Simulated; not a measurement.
# Ta2AlC2N: one candidate of a structure search

Aim: relax a trial structure of Ta2AlC2N and see where it ends.

Program: an electronic-structure code. Level of theory: DFT PBE, scalar-relativistic, plane waves, PAW. These are calculated values, not measurements.

## 1. The system as given

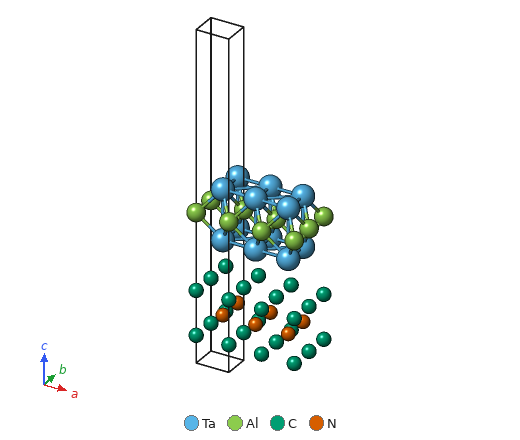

Start, viewed slightly off an axis; tantalum blue, aluminium green, carbon teal, nitrogen orange. 3×2×1 cells are drawn. Atoms on the faces are drawn again on the opposite ones.

Structure file:

```xyz
6
Lattice="2.6411 0.0000 0.0000 -1.3205 2.2872 0.0000 0.0000 0.0000 18.7727" Properties=species:S:1:pos:R:3 pbc="T T T"
Ta    1.3205    0.7624    9.9037
Ta    1.3205    0.7624    7.0447
Al    0.0000    0.0000    8.4745
C     0.0000    0.0000    1.5593
C     0.0000    0.0000    4.0899
N     1.3205    0.7624    2.8240
```

Recipe of the guess: species swapped into a database cell of Te2MoWSe2 (P3m1, No. 156), with Ta on the Te sites, Al on the Mo sites, N on the W sites and C on the Se sites. The dimensions are guesses.

## 2. Probe: one point on a coarse mesh

Contents of input.yaml:

```yaml
crystal:
  lattice:
    - [2.64106182, 0.0, 0.0]
    - [-1.32053091, 2.28722663, 0.0]
    - [0.0, 0.0, 18.77269786]
  atoms:
    - { symbol: Ta, position: [0.66666667, 0.33333333, 0.52755803] }
    - { symbol: Ta, position: [0.66666667, 0.33333333, 0.37526399] }
    - { symbol: Al, position: [0.0, 0.0, 0.451426] }
    - { symbol: C, position: [0.0, 0.0, 0.083062] }
    - { symbol: C, position: [0.0, 0.0, 0.21786501] }
    - { symbol: "N", position: [0.66666667, 0.33333333, 0.15042999] }
basis:
  ecutwfc: 420
kpoints:
  mp_grid: { grid: [6, 6, 1] }
hamiltonian:
  xc: pbe
scf:
  occupations: { method: gaussian, width: 0.1 }
  lower_state_search: "off"
output:
  forces: true
  stress: true
  eigenvalues: true
```

The run is started by

```sh
dft run input.yaml --threads 1 --pin off --max-ram 2560MiB --backend cpu --events-out ev --progress --plain --runs-dir out
```

What it wrote, cut to the lines that bear on the results:

```text
Warning: RAYON_NUM_THREADS=1 ignored (pool sized by the plan → 1); use --threads N
[...]
Pseudopotentials: kind: paw
Pseudopotential: Ta, paw, valence charge 13, recommended cutoff 420 eV (normal), Ta.paw
Pseudopotential: Al, paw, valence charge 3, recommended cutoff 420 eV (normal), Al.paw
Pseudopotential: C, paw, valence charge 4, recommended cutoff 420 eV (normal), C.paw
Pseudopotential: N, paw, valence charge 5, recommended cutoff 420 eV (normal), N.paw
Functional definition: PBE
[...]
Crystal: 6 atoms, lattice volume = 113.400 Å³
Basis set: ecut = 420 eV, 2265 PW (Γ), exchange–correlation on 36×36×256 points (8 copies of the dense FFT grid, shifted against one another)
[...]
Free energy (F): -21260.128169 eV
[...]
E sigma→0 (E₀):  -21260.112154 eV
Entropy (-TS):   -0.032031 eV (-5.339 meV/atom)
Fermi energy:    6.947941 eV
[...]
--- Forces (eV/Å), atoms counted from 1 ---
  atom   1  Ta     0.00000000    -0.00000000    19.13565918
  atom   2  Ta     0.00000000     0.00000000   -19.48374789
  atom   3  Al     0.00000000    -0.00000000    -0.10475781
  atom   4  C     -0.00000000    -0.00000000     4.08467033
  atom   5  C      0.00000000     0.00000000    -3.21305016
  atom   6  N      0.00000000     0.00000000    -0.41886144
[...]
--- Stress (GPa, compression-positive) ---
       50.691003       0.000000       0.000000
        0.000000      50.691003       0.000000
       -0.000000       0.000000      61.327035
  P = ⅓ Tr σ = 54.2363 GPa (542.363 kbar)
--- Band table (eV; the first three rows and the last of 7) ---
[... band rows left out ...]
[...]
```

Run time: 7 s. Hardware: 1 thread of Intel Xeon at 2.50GHz (Skylake/Cascade Lake), shared host; peak memory 0.35 GiB.

Read-out: pressure 54.2 GPa, largest force 19.48 eV/Å, gap on this mesh none (metal). A guess like this is first relaxed loosely on the coarse mesh.

## 3. Spin check on a coarse mesh

Changes to input.yaml since step 2:

```diff
@@ -6,4 +6,4 @@
   atoms:
-    - { symbol: Ta, position: [0.66666667, 0.33333333, 0.52755803] }
-    - { symbol: Ta, position: [0.66666667, 0.33333333, 0.37526399] }
+    - { symbol: Ta, position: [0.66666667, 0.33333333, 0.52755803], spin: 1.0 }
+    - { symbol: Ta, position: [0.66666667, 0.33333333, 0.37526399], spin: 1.0 }
     - { symbol: Al, position: [0.0, 0.0, 0.451426] }
@@ -25 +25,4 @@
   eigenvalues: true
+  populations: true
+magnetization:
+  spin_polarized: true
```

The run is started by

```sh
dft run input.yaml --threads 1 --pin off --max-ram 2560MiB --backend cpu --events-out ev --progress --plain --runs-dir out
```

What it wrote, cut to the lines that bear on the results:

```text
[...]
SCF converged after 23 iterations
Magnetization: -0.0000 μB (21.0000 up, 21.0000 down)
Absolute magnetization: 0.0000 μB (∫|ρ↑−ρ↓|, with the PAW one-centre terms)
Spin contamination: 0.0000 ħ² per cell (⟨S²⟩ above its minimum at these occupations)
[...]
       -0.000000       0.000000      61.326182
  P = ⅓ Tr σ = 54.2361 GPa (542.361 kbar)
--- Band table (eV; the first three rows and the last of 14) ---
[... band rows left out ...]
[...]
--- Löwdin populations: 6 sites ---
  site symbol       q [e]    m [muB]
     0     Ta     13.1549    -0.0000
     1     Ta     13.0471    -0.0000
     2     Al      2.4680    -0.0000
     3      C      3.9340    -0.0000
     4      C      4.0485    -0.0000
     5      N      5.0904     0.0000
  spilling = 0.006123 (of n_electrons = 42.000000)
```

Wall time 26 s (1 thread of Intel Xeon at 2.50GHz (Skylake/Cascade Lake), shared host); peak memory 0.38 GiB.

Per atom:

```
atom  Löwdin electrons
 Ta1             13.15
 Ta2             13.05
 Al3              2.47
  C4              3.93
  C5              4.05
  N6              5.09
```

The Löwdin counts miss 0.26 of the 42 electrons, which the atomic orbitals do not span, so they are no charges.

The same cell is solved with trial moments on Ta. The largest site moment that stays is 0.00 μB and the cell's total 0.00 μB. The workflow keeps spin only above 0.25 μB on a site, so the next run goes without spin.

## 4. Rough relaxation on the coarse mesh

Changes to input.yaml since step 3:

```diff
@@ -6,4 +6,4 @@
   atoms:
-    - { symbol: Ta, position: [0.66666667, 0.33333333, 0.52755803], spin: 1.0 }
-    - { symbol: Ta, position: [0.66666667, 0.33333333, 0.37526399], spin: 1.0 }
+    - { symbol: Ta, position: [0.66666667, 0.33333333, 0.52755803] }
+    - { symbol: Ta, position: [0.66666667, 0.33333333, 0.37526399] }
     - { symbol: Al, position: [0.0, 0.0, 0.451426] }
@@ -25,4 +25,6 @@
   eigenvalues: true
-  populations: true
-magnetization:
-  spin_polarized: true
+relax:
+  adjacent_minimum: "off"
+  f_tol: 0.04
+  max_steps: 70
+  cell: { stress_tol: 0.4 }
```

The run is started by

```sh
dft run input.yaml --threads 1 --pin off --max-ram 2560MiB --backend cpu --events-out ev --progress --plain --runs-dir out
```

What it wrote:

```text
Warning: RAYON_NUM_THREADS=1 ignored (pool sized by the plan → 1); use --threads N
Engine: dft, x86_64-unknown-linux-gnu
Pseudopotentials: kind: paw
Pseudopotential: Ta, paw, valence charge 13, recommended cutoff 420 eV (normal), Ta.paw
Pseudopotential: Al, paw, valence charge 3, recommended cutoff 420 eV (normal), Al.paw
Pseudopotential: C, paw, valence charge 4, recommended cutoff 420 eV (normal), C.paw
Pseudopotential: N, paw, valence charge 5, recommended cutoff 420 eV (normal), N.paw
Functional definition: PBE
  parameter kappa = 0.804
  parameter beta = 0.06672455060314922
  exchange = pbe_x(kappa = kappa, mu = beta*pi^2/3)
  correlation = pbe_c(beta = beta)
Crystal: 6 atoms, lattice volume = 113.400 Å³
Basis set: ecut = 420 eV, 2265 PW (Γ), exchange–correlation on 36×36×256 points (8 copies of the dense FFT grid, shifted against one another)
Bands: 27, of which v1, the nominal top of the filled ones, is band 21 counted from 1 (20 counted from 0)
Symmetry: 6 space group operations
Space group: P3m1 (ITA 156), of the structure as read, at distance tolerance 4.8e-5 Å
k-points: 7 of 36 (time reversal used)
Non-local potential: Ta, projectors of the file, l = 0: 3, l = 1: 2, l = 2: 2, l = 3: 1
Non-local potential: Al, projectors of the file, l = 0: 2, l = 1: 2, l = 2: 1
Non-local potential: C, projectors of the file, l = 0: 2, l = 1: 2, l = 2: 1
Non-local potential: N, projectors of the file, l = 0: 2, l = 1: 2, l = 2: 1
PAW form: soft (Blöchl's): semilocal exchange-correlation on the pseudo side does not see the compensation charge
PAW one-centre angular grid: Ta, 590 points (default); XC on 64 Gauss nodes
PAW one-centre angular grid: Al, 110 points (default); XC on 64 Gauss nodes
PAW one-centre angular grid: C, 110 points (default); XC on 64 Gauss nodes
PAW one-centre angular grid: N, 110 points (default); XC on 64 Gauss nodes
Initial density: superposition of atomic densities (neutral atoms: chi_scale 0, normalization atom), corrected by the library's trained network
Initial wavefunctions: pseudopotential atomic-orbital guess
Functional: x = pbe(κ = 0.804, μ = 0.2195149727645171), c = pbe(β = 0.06672455060314922)
SCF iter   1: F=—  HF=-21262.564981 eV  |F-HF|=—  |Δ(HF+E_count)|=         —  Δρ=6.65e-2  dr2=1.45e2  ethr=1.77e-3  ⟨swp⟩=6.7  Hψ=986  notcnv=0
preconditioner: auto → LDOS  [metal: Δε(μ)=0.092 eV  Ē_g=7.176 eV  σ=0.100 eV  W_gap=0.48  n_scr=12 (ndim 8)  ℏωp=17.8 eV  f_vac=0.371  D(μ)=5.46/eV (n_scr^D=58)  β→1.0]
SCF iter   2: F=—  HF=-21260.386823 eV  |F-HF|=—  |Δ(HF+E_count)|=    2.18e0  Δρ=3.41e-2  dr2=7.33e0  ethr=1.77e-3  ⟨swp⟩=4.3  Hψ=478  notcnv=0  defer=9
SCF iter   3: F=—  HF=-21260.173699 eV  |F-HF|=—  |Δ(HF+E_count)|=   2.13e-1  Δρ=1.17e-2  dr2=4.36e-1  ethr=1.77e-3  ⟨swp⟩=3.4  Hψ=400  notcnv=0  defer=6
SCF iter   4: F=—  HF=-21260.131522 eV  |F-HF|=—  |Δ(HF+E_count)|=   4.22e-2  Δρ=3.35e-3  dr2=8.82e-2  ethr=1.04e-3  ⟨swp⟩=2.7  Hψ=328  notcnv=0  defer=6
SCF iter   5: F=—  HF=-21260.128379 eV  |F-HF|=—  |Δ(HF+E_count)|=   3.14e-3  Δρ=1.16e-3  dr2=8.80e-3  ethr=2.10e-4  ⟨swp⟩=2.0  Hψ=245  notcnv=0  defer=6
SCF iter   6: F=—  HF=-21260.128137 eV  |F-HF|=—  |Δ(HF+E_count)|=   2.42e-4  Δρ=4.44e-4  dr2=2.14e-3  ethr=2.09e-5  ⟨swp⟩=2.0  Hψ=257  notcnv=0  defer=5
SCF iter   7: F=—  HF=-21260.128118 eV  |F-HF|=—  |Δ(HF+E_count)|=   1.93e-5  Δρ=2.12e-4  dr2=7.93e-4  ethr=5.09e-6  ⟨swp⟩=1.7  Hψ=224  notcnv=0  defer=4
SCF iter   8: F=—  HF=-21260.128109 eV  |F-HF|=—  |Δ(HF+E_count)|=   8.97e-6  Δρ=8.69e-5  dr2=1.19e-4  ethr=1.89e-6  ⟨swp⟩=1.1  Hψ=186  notcnv=0  defer=4
SCF iter   9: F=—  HF=-21260.128110 eV  |F-HF|=—  |Δ(HF+E_count)|=   5.32e-7  Δρ=2.77e-5  dr2=5.55e-6  ethr=2.83e-7  ⟨swp⟩=2.1  Hψ=229  notcnv=0  defer=4
SCF iter  10: F=—  HF=-21260.128169 eV  |F-HF|=—  |Δ(HF+E_count)|=   5.96e-5  Δρ=9.39e-6  dr2=1.97e-7  ethr=1.32e-8  ⟨swp⟩=2.4  Hψ=313  notcnv=0  defer=4
iter 11 did not close the SCF: its close was put off until two iterations running show no level that it waits for move by more than its bar (scf_convergence_deferred on its scf_iter line)
SCF iter  11: F=-21260.128169 eV  HF=-21260.128169 eV  |F-HF|=7.81e-9  |Δ(HF+E_count)|=   3.65e-8  Δρ=3.20e-6  dr2=2.56e-8  ethr=2.38e-10  ⟨swp⟩=11.9  Hψ=994  notcnv=0
iter 12 did not close the SCF: its close was put off until two iterations running show no level that it waits for move by more than its bar (scf_convergence_deferred on its scf_iter line)
SCF iter  12: F=-21260.128169 eV  HF=-21260.128169 eV  |F-HF|=1.91e-9  |Δ(HF+E_count)|=   3.19e-9  Δρ=1.79e-6  dr2=9.28e-9  ethr=6.09e-11  ⟨swp⟩=3.0  Hψ=733  notcnv=0
SCF iter  13: F=-21260.128169 eV  HF=-21260.128169 eV  |F-HF|=1.17e-9  |Δ(HF+E_count)|=   7.86e-9  Δρ=7.84e-7  dr2=1.81e-9  ethr=2.21e-11  ⟨swp⟩=2.6  Hψ=639  notcnv=0
SCF 1 converged in 13 iterations: F = -21260.128169 eV  dr2 = 1.81e-9
relax step   1: F+E_penalty+E_count = -21260.12816918 eV  Δ(F+E_penalty+E_count) = +0.000e0 eV  max|allowed force component| = 1.948e1 eV/Å  Δτ_max = 0.0000 Å  P = +54.236 GPa  Ω = 113.400 Å³  (13 SCF iters, dr2 threshold 1.00e-7 eV, accepted)
[... from here on, the SCF cycles and remarks between the steps are left out ...]
relax step   2: F+E_penalty+E_count = -21267.57565911 eV  Δ(F+E_penalty+E_count) = -7.447e0 eV  max|allowed force component| = 1.094e1 eV/Å  Δτ_max = 0.1950 Å  P = +29.901 GPa  Ω = 119.037 Å³  energy of the carried Pulay correction = -5.342e-3 eV  (11 SCF iters, dr2 threshold 6.00e-7 eV, accepted)
relax step   3: F+E_penalty+E_count = -21271.77854504 eV  Δ(F+E_penalty+E_count) = -4.203e0 eV  max|allowed force component| = 6.645e0 eV/Å  Δτ_max = 0.1941 Å  P = +13.851 GPa  Ω = 125.714 Å³  energy of the carried Pulay correction = -1.135e-2 eV  (10 SCF iters, dr2 threshold 6.00e-7 eV, accepted)
relax step   4: F+E_penalty+E_count = -21274.06762578 eV  Δ(F+E_penalty+E_count) = -2.289e0 eV  max|allowed force component| = 3.944e0 eV/Å  Δτ_max = 0.1948 Å  P = +5.774 GPa  Ω = 128.575 Å³  energy of the carried Pulay correction = -1.382e-2 eV  (9 SCF iters, dr2 threshold 6.00e-7 eV, accepted)
relax step   5: F+E_penalty+E_count = -21275.91245063 eV  Δ(F+E_penalty+E_count) = -1.845e0 eV  max|allowed force component| = 3.649e0 eV/Å  Δτ_max = 0.1947 Å  P = +0.371 GPa  Ω = 129.716 Å³  energy of the carried Pulay correction = -1.479e-2 eV  (10 SCF iters, dr2 threshold 6.00e-7 eV, accepted)
relax step   6: F+E_penalty+E_count = -21278.15536038 eV  Δ(F+E_penalty+E_count) = -2.243e0 eV  max|allowed force component| = 3.394e0 eV/Å  Δτ_max = 0.1952 Å  P = -3.211 GPa  Ω = 129.054 Å³  energy of the carried Pulay correction = -1.423e-2 eV  (11 SCF iters, dr2 threshold 6.00e-7 eV, accepted)
relax step   7: F+E_penalty+E_count = -21279.74168922 eV  Δ(F+E_penalty+E_count) = -1.586e0 eV  max|allowed force component| = 4.307e0 eV/Å  Δτ_max = 0.2000 Å  P = -6.066 GPa  Ω = 130.493 Å³  energy of the carried Pulay correction = -1.544e-2 eV  (12 SCF iters, dr2 threshold 6.00e-7 eV, accepted)
relax step   8: F+E_penalty+E_count = -21281.12015366 eV  Δ(F+E_penalty+E_count) = -1.378e0 eV  max|allowed force component| = 3.734e0 eV/Å  Δτ_max = 0.1948 Å  P = -7.002 GPa  Ω = 129.360 Å³  energy of the carried Pulay correction = -1.449e-2 eV  (11 SCF iters, dr2 threshold 6.00e-7 eV, accepted)
relax step   9: F+E_penalty+E_count = -21281.45478753 eV  Δ(F+E_penalty+E_count) = -3.346e-1 eV  max|allowed force component| = 4.487e0 eV/Å  Δτ_max = 0.1987 Å  P = -3.636 GPa  Ω = 126.881 Å³  energy of the carried Pulay correction = -1.236e-2 eV  (10 SCF iters, dr2 threshold 6.00e-7 eV, accepted)
relax step  10: F+E_penalty+E_count = -21281.72931929 eV  Δ(F+E_penalty+E_count) = -2.745e-1 eV  max|allowed force component| = 3.722e0 eV/Å  Δτ_max = 0.1284 Å  P = +2.969 GPa  Ω = 120.461 Å³  energy of the carried Pulay correction = -6.652e-3 eV  (13 SCF iters, dr2 threshold 6.00e-7 eV, accepted)
relax step  11: F+E_penalty+E_count = -21282.41823747 eV  Δ(F+E_penalty+E_count) = -6.889e-1 eV  max|allowed force component| = 1.596e0 eV/Å  Δτ_max = 0.1598 Å  P = -2.597 GPa  Ω = 121.786 Å³  energy of the carried Pulay correction = -7.855e-3 eV  (11 SCF iters, dr2 threshold 6.00e-7 eV, accepted)
relax step  12: F+E_penalty+E_count = -21282.20913993 eV  Δ(F+E_penalty+E_count) = +2.091e-1 eV  max|allowed force component| = 4.932e0 eV/Å  Δτ_max = 0.1129 Å  P = +3.039 GPa  Ω = 117.480 Å³  energy of the carried Pulay correction = -3.893e-3 eV  (10 SCF iters, dr2 threshold 6.00e-7 eV, rejected (line search))
relax step  13: F+E_penalty+E_count = -21282.48221153 eV  Δ(F+E_penalty+E_count) = -6.397e-2 eV  max|allowed force component| = 6.573e-1 eV/Å  Δτ_max = 0.0540 Å  P = -0.509 GPa  Ω = 119.011 Å³  energy of the carried Pulay correction = -5.319e-3 eV  (10 SCF iters, accepted)
relax step  14: F+E_penalty+E_count = -21282.49012115 eV  Δ(F+E_penalty+E_count) = -7.910e-3 eV  max|allowed force component| = 2.128e-1 eV/Å  Δτ_max = 0.0491 Å  P = -0.143 GPa  Ω = 117.777 Å³  energy of the carried Pulay correction = -4.171e-3 eV  (8 SCF iters, dr2 threshold 6.00e-7 eV, accepted)
relax step  15: F+E_penalty+E_count = -21282.49251365 eV  Δ(F+E_penalty+E_count) = -2.393e-3 eV  max|allowed force component| = 2.086e-2 eV/Å  Δτ_max = 0.0477 Å  P = -0.050 GPa  Ω = 116.733 Å³  energy of the carried Pulay correction = -3.191e-3 eV  (8 SCF iters, dr2 threshold 6.00e-7 eV, accepted)
relax step  16: F+E_penalty+E_count = -21282.50083732 eV  Δ(F+E_penalty+E_count) = -8.324e-3 eV  max|allowed force component| = 2.075e-2 eV/Å  Δτ_max = 0.0000 Å  P = +0.098 GPa  Ω = 116.733 Å³  stress off target by 1.39e-1 GPa  SCF on the basis re-selected at this cell (its energy is not comparable with the rows above)  (7 SCF iters)
basis re-selected at this cell: Δ(F+E_penalty+E_count) = -8.324e-3 eV, ΔP = +0.148 GPa vs the last step (what re-selecting the basis moved, of the pressure what is left beyond the Pulay correction that the steps carried, after the strain that the cell walked since its last selection, with what the two solves' SCF thresholds leave and, on support functions, any second-order correction that the steps lacked; it is no measure of the basis error at this ecutwfc). The dense FFT grid was sized anew with the basis: this SCF ran on 20×20×125 points, the steps before it on 18×18×128, so part of this shift can come from that change (see relax.cell in the input reference). This SCF's stress stands 1.39e-1 GPa from its target on what of the cell is left free (relax.cell.stress_tol is 4.00e-1 GPa) and its largest allowed force component is 2.08e-2 eV/Å (relax.f_tol is 4.00e-2 eV/Å): within both
SCF converged after 7 iterations
Free energy (F): -21282.500837 eV
Harris-Foulkes:  -21282.500837 eV  (|F-HF|=9.71e-10)
Internal energy: -21282.483348 eV  (E = F + TS)
E sigma→0 (E₀):  -21282.492092 eV
Entropy (-TS):   -0.017490 eV (-2.915 meV/atom)
Fermi energy:    6.326310 eV
--- Per-component energies (eV) ---
  E_band       = -554.496082
  E_kinetic    = 1057.570975
  E_local      = -14104.050035  (includes V_loc(G=0)·N_el)
  E_nonlocal   = 141.676735
  E_hartree    = 6620.648561
  E_xc         = -630.547705
  E_vxc        = -629.511284  (∫ρ·V_xc dr)
  E_paw        = -17585.888602  (= ΣΔE_a)
  E_vpaw       = -261.479297  (= ΣTr[D̂ρ^β])
  E_aug_tail   = 0.000462  (compensation charges beyond the density's cutoff)
  E_ewald      = 3218.106262
  E_smearing   = -0.017490  (= −TS)
  E_closure    = -0.000000  (closes the sum)
  Σ components = -21282.500837   (vs F -21282.500837, Δ=0.00e0)
--- Forces (eV/Å), atoms counted from 1 ---
  atom   1  Ta     0.00000000     0.00000000    -0.00985681
  atom   2  Ta    -0.00000000    -0.00000000     0.01195451
  atom   3  Al     0.00000000    -0.00000000     0.02074937
  atom   4  C     -0.00000000     0.00000000    -0.01208638
  atom   5  C      0.00000000    -0.00000000    -0.02043259
  atom   6  N      0.00000000     0.00000000     0.00965357
  max |Σ_I F_I| component: 1.83e-5 eV/Å
--- Stress (GPa, compression-positive) ---
        0.139134       0.000000       0.000000
        0.000000       0.139134      -0.000000
        0.000000      -0.000000       0.014957
  P = ⅓ Tr σ = 0.0977 GPa (0.977 kbar)
--- Band table (eV; the first three rows and the last of 7) ---
  k-point 0: bands = ["-61.1826", "-60.7872", "-27.9841", "-27.5629", "-26.8141", "-26.8141", "-26.5449", "-26.5449", "-13.1351", "-6.8875", "-3.7527", "-1.9228", "0.0470", "2.5916", "2.8926", "2.8926", "3.6682", "5.5308", "5.8965", "6.2740", "6.2740", "7.2101", "7.2101", "8.7516", "8.8055", "8.8055", "10.7265"]
[... 3 lines left out ...]
--- Relaxed structure (15 steps of the walk, 14 accepted, 1 SCFs on fresh bases) ---
  F+E_penalty+E_count = -21282.50083732 eV   max|allowed force component| = 2.075e-2 eV/Å   (the final SCF, on the basis selected at the relaxed cell)
  cell:  # Å, volume = 116.7334 Å³
    - [2.7336225178533815, -3.502888491976119e-34, -3.3277440673773124e-34]
    - [-1.3668112589266908, 2.367386544818208, 2.118910596789979e-34]
    - [-2.3653643184993063e-33, 3.73478576605154e-34, 18.037958448478836]
  atoms:
    - { symbol: Ta, position: [0.6666666666666666, 0.3333333333333333, 0.5753148770984807] }
    - { symbol: Ta, position: [0.6666666666666666, 0.3333333333333333, 0.3108166916712028] }
    - { symbol: Al, position: [1.850371700815422e-17, -1.8503717008154228e-17, 0.4439131075758952] }
    - { symbol: C, position: [1.850371700815422e-17, -1.850371700815423e-17, 0.1419986091389663] }
    - { symbol: C, position: [1.850371700815422e-17, -1.8503717008154228e-17, 0.22310534482517178] }
    - { symbol: N, position: [0.6666666666666666, 0.3333333333333333, 0.11045638969028337] }
```

Run time: 2.1 min. Hardware: 1 thread of Intel Xeon at 2.50GHz (Skylake/Cascade Lake), shared host; peak memory 0.38 GiB.

Relaxation path:

| step | E - E(step 1) (eV/cell) | largest force component (eV/Å) | pressure (GPa) | volume (Å³) |
| --- | --- | --- | --- | --- |
| 1 | 0.0000 | 19.4836 | 54.24 | 113.40 |
| 2 | -7.4475 | 10.9373 | 29.90 | 119.04 |
| 3 | -11.6504 | 6.6448 | 13.85 | 125.71 |
| 4 | -13.9395 | 3.9444 | 5.77 | 128.57 |
| 5 | -15.7843 | 3.6491 | 0.37 | 129.72 |
| 6 | -18.0272 | 3.3938 | -3.21 | 129.05 |
| 7 | -19.6135 | 4.3069 | -6.07 | 130.49 |
| 8 | -20.9920 | 3.7342 | -7.00 | 129.36 |
| 9 | -21.3266 | 4.4873 | -3.64 | 126.88 |
| 10 | -21.6011 | 3.7225 | 2.97 | 120.46 |
| 11 | -22.2901 | 1.5957 | -2.60 | 121.79 |
| 12 | -22.0810 | 4.9320 | 3.04 | 117.48 |
| 13 | -22.3540 | 0.6573 | -0.51 | 119.01 |
| 14 | -22.3620 | 0.2128 | -0.14 | 117.78 |
| 15 | -22.3643 | 0.0209 | -0.05 | 116.73 |
| 16 | -22.3727 | 0.0208 | 0.10 | 116.73 |

Step 1 is the start. Step 16 repeats the geometry before it on a plane-wave basis chosen anew for that cell, so its energy need not be comparable with the rows above. Step 12 was tried and not accepted.

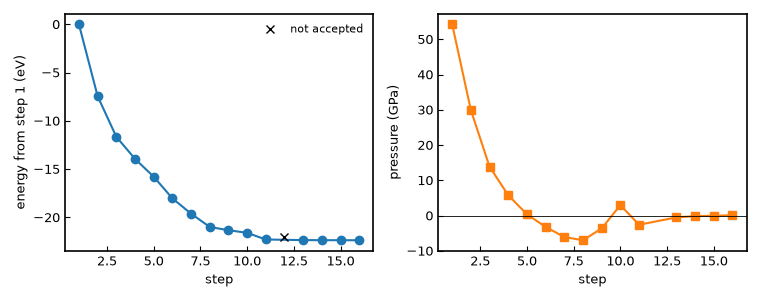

Energy and pressure along the relaxation.

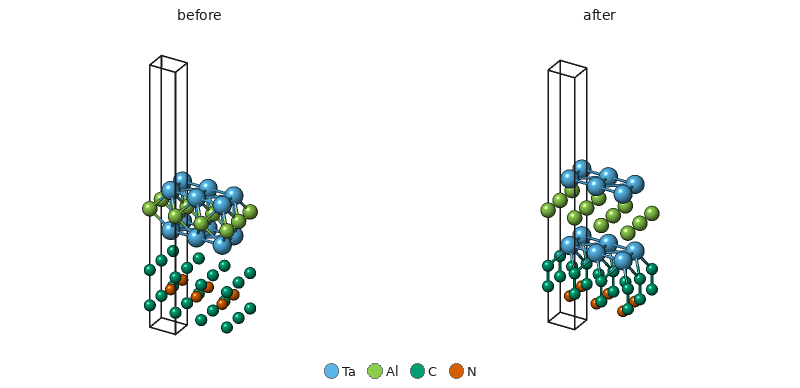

The structure before (left) and after (right) the relaxation, drawn at the same scale.

|  | before | after | change |
| --- | --- | --- | --- |
| a (Å) | 2.641 | 2.734 | +3.5 % |
| b (Å) | 2.641 | 2.734 | +3.5 % |
| c (Å) | 18.773 | 18.038 | -3.9 % |
| volume (Å³/atom) | 18.90 | 19.46 | +2.9 % |
| shortest distance (Å) | 1.981 | 1.463 | -26.1 % |
| space group (0.01 Å) | P3m1 | P3m1 | same |

Forces and stress were held to the start's 6 operations: a distortion of lower symmetry was not tested.

[end of part 1 of 3]
